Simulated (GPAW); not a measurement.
# NaHF2 (R-3m): the Na K absorption edge, part 3 of 3

Aim: the near-edge shape at the Na K edge of NaHF2 (R-3m), and what the core hole does to it.

GPAW 26.7.0; X-ray absorption from dipole matrix elements to empty bands, plane-wave PAW LDA.

So far. Step 6 (Excitation energy, Na atom 1): The total-energy difference is 1077.33 eV. With the free-atom term of -11.92 eV for this edge, the photon energy is 1065.40 eV. Step 7 (Spectrum with HCH, Na atom 1): Against the first run the r.m.s. difference is 37 %. Another feature, at 12.0 eV (2.67), becomes the highest below 16 eV; the one at 4.7 eV (2.00) is now at 5.1 eV (1.13).

**8. Reference energy of the cell**

Level of this step: plane-wave PAW DFT, LDA, self-consistent field (GPAW).

The cell and mesh change for the next run, so it gets a reference energy of its own.

scf.py reads:

```python
import numpy as np
from ase import Atoms
from ase.parallel import parprint, paropen
from gpaw import GPAW, PW, FermiDirac, Mixer, MixerDif, setup_paths
from gpaw.test import gen
setup_paths.insert(0, '.')
gen('Na', name='nch1s', xcname='LDA', corehole=(1, 0, 0), write_xml=True)
from gpaw.mpi import world
world.barrier()

atoms = Atoms('NaF2H',
    cell=[[-3.474, 0, 0],
     [1.737, -3.00857225, 0],
     [1.737, 1.00285742, 4.58333333]],
    scaled_positions=[[0, 0, 0],
     [0.1648, 0.5824, 0.7472],
     [0.8352, 0.4176, 0.2528],
     [0, 0.5, 0.5]],
    pbc=True)
atoms.calc = calc = GPAW(legacy_gpaw=True, mode=PW(500, force_complex_dtype=True), xc='LDA', setups={0: 'nch1s'},
    kpts={'size': (6, 6, 6), 'gamma': True}, occupations=FermiDirac(0.02),
    charge=0, mixer=Mixer(0.1, 5, 50), maxiter=150,
    convergence={'density': 0.0001, 'eigenstates': 1e-6}, txt='scf.txt')
energy = atoms.get_potential_energy() + calc.get_reference_energy()
ef = calc.get_fermi_level()
out = dict(energy=energy, fermi=ef, forces=atoms.get_forces().tolist())
parprint(f'all-electron energy {energy:.4f} eV, Fermi level {ef:.4f} eV')
ev = np.array([[calc.get_eigenvalues(k, s) for k in range(len(calc.get_ibz_k_points()))] for s in range(calc.get_number_of_spins())])
out['homo'], out['lumo'], out['counts'] = ev[ev < ef].max(), ev[ev > ef].min(), sorted(set((ev < ef).sum((0, 2)).tolist()))
out['filled'] = (ev[:, 0] < ef).sum(1).tolist()
import json
with paropen('out.json', 'w') as f:
    json.dump(out, f)
```

Launch:

```
> OMP_NUM_THREADS=1 mpirun -n 4 gpaw python scf.py
```

Numbers of over 12 decimals in the logs are rounded to 6 here.

The log of the run:

```text
Input parameters:
  convergence: {density: 0.0001,
                eigenstates: 1e-06}
  kpts: {gamma: True,
         size: (6, 6, 6)}
  maxiter: 150
  mixer: {backend: pulay,
          beta: 0.1,
          method: separate,
          nmaxold: 5,
          weight: 50}
  mode: {ecut: 500.0,
         force_complex_dtype: True,
         name: pw}
  occupations: {fixmagmom: False,
                name: fermi-dirac,
[...]
warnings.warn('Using symmetrized grid: ({},{},{}).\n'.format(*N_c))
<dir> UserWarning: Using symmetrized grid: (27,27,27).

  warnings.warn('Using symmetrized grid: ({},{},{}).\n'.format(*N_c))
<dir> UserWarning: Initial realspace grid (18,18,27) inconsistent with symmetries.
  warnings.warn(
<dir> UserWarning: Using symmetrized grid: (27,27,27).

  warnings.warn('Using symmetrized grid: ({},{},{}).\n'.format(*N_c))
all-electron energy -9827.1998 eV, Fermi level -1.7946 eV
[key lines of the parts left out:]
Converged after 10 iterations.
Dipole moment: (-0.000000, -0.000000, -0.000000) |e|*Ang
Free energy:    -18.444739
Fermi level: -1.79459
```

Run time: 13 s. Hardware: 4 MPI ranks of Intel Xeon Platinum 8488C (Sapphire Rapids), shared host; peak memory 0.2 GiB; 52 s of CPU time.

**9. Spectrum with FCH, Na atom 1**

A smaller cell brings the holes closer; here they are 3.5 Å apart.

Changed against the first core-hole run: supercell atoms from 16 to 4; the field's mesh follows (3×3×3 to 6×6×6).

xas.py reads:

```python
import numpy as np
from ase import Atoms
from ase.parallel import parprint, paropen
from gpaw import GPAW, PW, FermiDirac, Mixer, MixerDif, setup_paths
from gpaw.test import gen
setup_paths.insert(0, '.')
gen('Na', name='fch1s', xcname='LDA', corehole=(1, 0, 1), write_xml=True)
from gpaw.mpi import world
world.barrier()

atoms = Atoms('NaF2H',
    cell=[[-3.474, 0, 0],
     [1.737, -3.00857225, 0],
     [1.737, 1.00285742, 4.58333333]],
    scaled_positions=[[0, 0, 0],
     [0.1648, 0.5824, 0.7472],
     [0.8352, 0.4176, 0.2528],
     [0, 0.5, 0.5]],
    pbc=True)
atoms.calc = calc = GPAW(legacy_gpaw=True, mode=PW(500, force_complex_dtype=True), xc='LDA', setups={0: 'fch1s'},
    kpts={'size': (6, 6, 6), 'gamma': True}, occupations=FermiDirac(0.02),
    charge=0, mixer=Mixer(0.1, 5, 50), maxiter=150,
    convergence={'density': 0.0001, 'eigenstates': 1e-6}, txt='scf.txt')
energy = atoms.get_potential_energy() + calc.get_reference_energy()
ef = calc.get_fermi_level()
out = dict(energy=energy, fermi=ef, forces=atoms.get_forces().tolist())
parprint(f'all-electron energy {energy:.4f} eV, Fermi level {ef:.4f} eV')
ev = np.array([[calc.get_eigenvalues(k, s) for k in range(len(calc.get_ibz_k_points()))] for s in range(calc.get_number_of_spins())])
out['homo'], out['lumo'], out['counts'] = ev[ev < ef].max(), ev[ev > ef].min(), sorted(set((ev < ef).sum((0, 2)).tolist()))
out['filled'] = (ev[:, 0] < ef).sum(1).tolist()

from ase.units import Ha
from gpaw.xas import dipole_matrix_elements
nb = int(calc.get_number_of_electrons() / 2) + 32
top = nb
nscf = calc.fixed_density(kpts={'size': (8, 8, 8), 'gamma': True},
    convergence={'eigenstates': 1.0}, txt='nscf.txt')
nscf.diagonalize_full_hamiltonian(nbands=nb)
cell = atoms.cell.array
ops = [cell.T @ U.T @ np.linalg.inv(cell.T) for U in nscf.wfs.kd.symmetry.op_scc]
filled = [11]  # bands filled in the ground state, by spin
E = np.arange(-6, 34, 0.1)
fwhm = np.interp(E, [4, 25], [0.9, 3.5])
Y, X, zero, highest = 0, 0, 1e9, 1e9
for spin in range(nscf.get_number_of_spins()):
    wfs = nscf.wfs
    mine = wfs.bd.get_slice()  # this rank's bands
    A = dipole_matrix_elements(wfs.setups[0])
    eps = np.zeros((wfs.kd.nibzkpts, nb))
    d = np.zeros((3, A.shape[1], wfs.kd.nibzkpts, nb), complex)
    for kpt in wfs.kpt_u:
        if kpt.s == spin and 0 in kpt.P_ani:
            eps[kpt.k, mine] = kpt.eps_n * Ha
            d[:, :, kpt.k, mine] = (kpt.weight * wfs.nspins / 2) ** 0.5 * np.inner(A, kpt.P_ani[0])
    world.sum(eps)
    world.sum(d)
    T = np.einsum('amkn,bmkn->abkn', d, d.conj()).real
    T = sum(np.einsum('ai,ijkn,bj->abkn', R, T, R) for R in ops) / len(ops)
    empty = np.ones_like(eps, bool) & (np.arange(nb) >= filled[spin])
    zero, highest = min(zero, eps[empty].min()), min(highest, eps[:, top - 1].min())
    lines = [(eps, T, empty)] if spin == 0 else lines + [(eps, T, empty)]
for eps, T, empty in lines:
    f = np.einsum('aakn->akn', T).reshape(3, -1)
    x = eps.ravel() - zero
    w = np.interp(x, E, fwhm) / 2.35482
    g = np.exp(-0.5 * ((E[:, None] - x) / w) ** 2) / (w * (2 * np.pi) ** 0.5)
    Y = Y + (f * empty.ravel()) @ g.T
    X = X + (f * ~empty.ravel()) @ g.T
out.update(E=E.round(2).tolist(), xas=Y.tolist(), xes=X.tolist(), zero=zero, valid=highest - zero, nk=len(eps), nb=nb)
for i in range(0, len(E), 10):
    parprint(f'{E[i]:7.2f}', *(f'{v:10.3e}' for v in Y[:, i]))
import json
with paropen('out.json', 'w') as f:
    json.dump(out, f)
```

Launch:

```
> OMP_NUM_THREADS=1 mpirun -n 4 gpaw python xas.py
```

The log of the run:

```text
Input parameters:
  convergence: {density: 0.0001,
                eigenstates: 1e-06}
  kpts: {gamma: True,
         size: (6, 6, 6)}
  maxiter: 150
  mixer: {backend: pulay,
          beta: 0.1,
          method: separate,
          nmaxold: 5,
          weight: 50}
  mode: {ecut: 500.0,
         force_complex_dtype: True,
         name: pw}
  occupations: {fixmagmom: False,
                name: fermi-dirac,
[...]
warnings.warn('Using symmetrized grid: ({},{},{}).\n'.format(*N_c))
<dir> UserWarning: Initial realspace grid (18,18,27) inconsistent with symmetries.
  warnings.warn(
<dir> UserWarning: Using symmetrized grid: (27,27,27).

  warnings.warn('Using symmetrized grid: ({},{},{}).\n'.format(*N_c))
all-electron energy -8754.1371 eV, Fermi level -0.8916 eV
[...]
32.00  5.179e-06  5.179e-06  3.805e-06
  33.00  5.120e-06  5.120e-06  3.810e-06
[key lines of the parts left out:]
Converged after 10 iterations.
Dipole moment: (-0.000000, -0.000000, -0.000000) |e|*Ang
Free energy:    -29.090460
Fermi level: -0.89156
```

The job ended after 2.7 min (4 MPI ranks; peak memory 0.39 GiB).

These settings depart from the first run's and aren't meant as converged.

Against the first run the r.m.s. difference is 40 %. Another feature, at 10.9 eV (2.88), becomes the highest below 16 eV; the one at 4.7 eV is gone.

```
E (eV)  first run  this run
  -2.0       0.00      0.00
  -0.5       0.00      0.00
   1.0       0.05      0.03
   2.5       0.54      0.19
   4.0       1.67      0.60
   5.5       1.53      1.13
   7.0       1.78      1.70
   8.5       1.28      1.37
  10.0       1.47      2.19
  11.5       1.89      2.53
  13.0       0.95      1.11
  14.5       0.47      0.50
  16.0       0.41      0.49
  17.5       0.48      0.70
  19.0       0.59      0.69
  20.5       0.61      0.53
  22.0       0.55      0.49
  23.5       0.43      0.49
  25.0       0.34      0.47
  26.5       0.30      0.42
  28.0       0.33      0.41
  29.5       0.38      0.42
  31.0       0.39      0.42
```

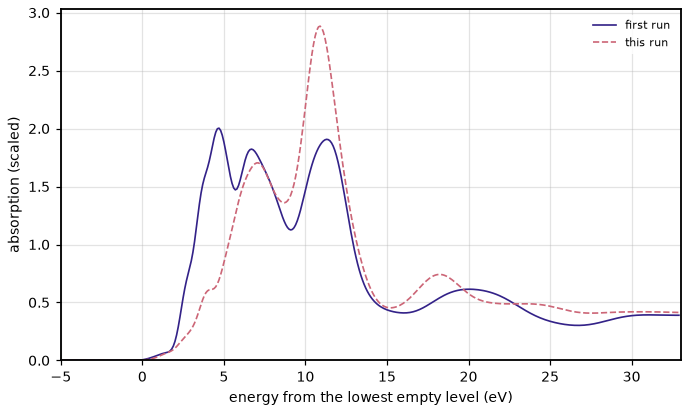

This run beside the first core-hole run.

**10. With and without the hole**

Both curves are counted from their own zero, so only the shift of weight within the empty states shows.

```
E (eV)  no hole   FCH
  -2.0     0.00  0.00
  -1.0     0.00  0.00
   0.0     0.00  0.01
   1.0     0.06  0.05
   2.0     0.17  0.16
   3.0     0.25  0.86
   4.0     0.49  1.67
   5.0     0.66  1.88
   6.0     0.79  1.56
   7.0     1.00  1.78
   8.0     1.12  1.48
   9.0     0.97  1.13
  10.0     0.90  1.47
  11.0     1.28  1.88
  12.0     2.49  1.71
  13.0     2.99  0.95
  14.0     1.93  0.55
  15.0     1.06  0.44
  16.0     0.79  0.41
  17.0     0.77  0.44
  18.0     0.83  0.52
  19.0     0.93  0.59
  20.0     1.01  0.61
  21.0     1.02  0.60
  22.0     0.94  0.55
  23.0     0.81  0.47
  24.0     0.70  0.39
  25.0     0.63  0.34
  26.0     0.57  0.31
  27.0     0.52  0.30
  28.0     0.51  0.33
  29.0     0.50  0.36
  30.0     0.49  0.39
  31.0     0.47  0.39
  32.0     0.46  0.39
```

With each curve scaled to its own mean, the area from −2 to 6 eV with the hole is 5.4 against 2.0, and the centre of weight from −1 to 20 eV moves by -2.6 eV: the hole pulls the absorber's empty states down.

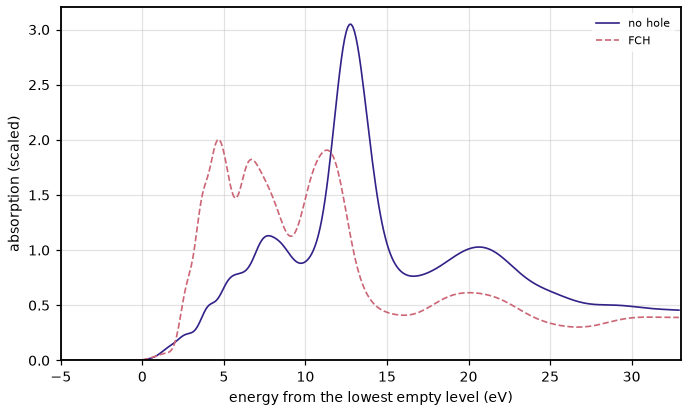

The Na K edge with and without the core hole, each from its own zero; the highest intensity below 16 eV lies at 4.7 eV with the hole.

**11. What came out**

```
absorber and edge                               : Na K, atom 1 of the ground-state input (counted from 1)
surroundings                                    : 6 F at 2.32 Å (distorted octahedral, site symmetry -3m)
highest intensity below 16 eV                   : 4.7 eV above the zero, height 2.00
photon energy of the zero, with the added terms : 1064.6 eV (raw 1076.5 eV; LDA puts this hole about 6 eV below PBE, itself good to a few eV)
```

In words: The Na K edge of atom 1, with 6 F at 2.32 Å (distorted octahedral, site symmetry -3m), has its highest intensity of the first 16 eV at 4.7 eV above the zero, near 1069 eV in photon energy (LDA puts this hole about 6 eV below PBE, itself good to a few eV), 2.0 times the mean level of the first 20 eV (Gaussian full width 0.9 eV up to 4 eV, rising linearly to 3.5 eV at 25 eV). With each curve scaled to its own mean, the area from −2 to 6 eV with the hole is 5.4 against 2.0, and the centre of weight from −1 to 20 eV moves by -2.6 eV: the hole pulls the absorber's empty states down. The neutral-cell energy lies +0.8 eV from the charged-cell zero, a gap made of the charged-cell error and of where the added electron settles. Changing the core hole from full to half alters the shape by 37 % r.m.s., so the choice matters here. A cell with holes 3.5 Å apart changes the curve by 40 % r.m.s. (39 % after the best shift). At the Na K edge of atom 1 polarisation matters most near 11.4 eV, where the curves differ by 1.2 on this scale. The holes are only 6.1 Å apart, so the shape is probably not converged with cell size; no larger cell was run here. The mesh is coarse (0.28 Å⁻¹ between points), so small maxima may be mesh ripples. The structure is a published determination, not relaxed.

[Banner, clock and machine lines of the logs are left out without a mark of their own.]

[Logs are printed without paths, hosts, clocks, repeated set-up lines and the standing remarks that a program may print on its own settings, such as how far it seeks lower states.]

[Hosts, paths, dates, database ids (printed as entryN), source tags and the programs' standing remarks are cut or masked in the printed files.]

[Lists of maxima count a maximum above −3 eV only where it reaches 4 % of the highest in the window and stands out from its surroundings by 2 % of it (1.5 % where it reaches 55 %); shoulders and weaker maxima are passed over, and of the rest the first, up to two pre-edge ones and the few strongest are named.]
